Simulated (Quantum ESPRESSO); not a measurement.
# Counting the atoms in a cell of LaCr₂Si₂C

LaCr₂Si₂C, tetragonal, space group P4/mmm (No. 123); a = 3.939 Å and c = 5.333 Å. Cell and atoms were relaxed with PBEsol with D3(BJ) dispersion in Quantum ESPRESSO.

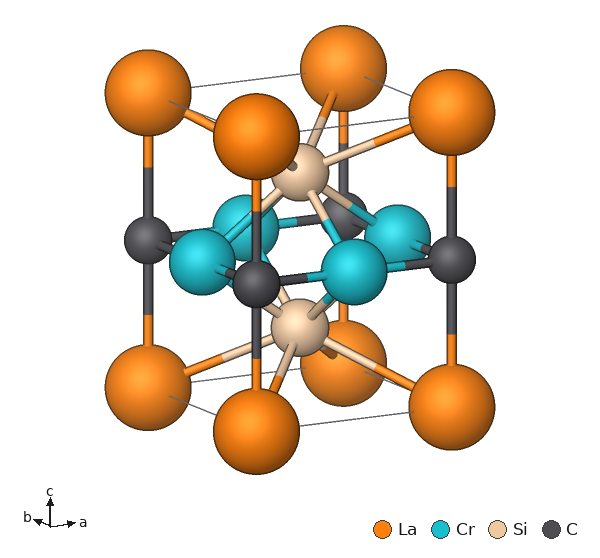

An atom on a face belongs half to this cell, one on an edge a quarter and one at a corner an eighth, since the neighbouring cells share it. That gives:

| element | place | drawn | share of each | atoms |
| --- | --- | --- | --- | --- |
| La | at a corner | 8 | 1/8 | 1 |
| Cr | on a face | 4 | 1/2 | 2 |
| Si | inside | 2 | 1 | 2 |
| C | on an edge | 4 | 1/4 | 1 |

So the cell holds 1 La, 2 Cr, 2 Si and 1 C, which is one formula unit of LaCr₂Si₂C.

Its volume is 82.75 Å³ and the atoms in it weigh 311.08 u, so the density is 311.08 × 1.6605 / 82.75 = 6.24 g/cm³.

The structure is taken as given: this run doesn't tell whether it is the form that the compound takes at room conditions.

Measured cost: 10 min on 4 MPI ranks of Arm Neoverse V1, shared host (Quantum ESPRESSO's pw.x, cell relaxation, PBEsol+D3(BJ), spin-polarised, LaCr2Si2C, 6 atoms, k-mesh 6×6×6, cutoff 612.3 eV).

[This study's Quantum ESPRESSO runs used version 7.5.]
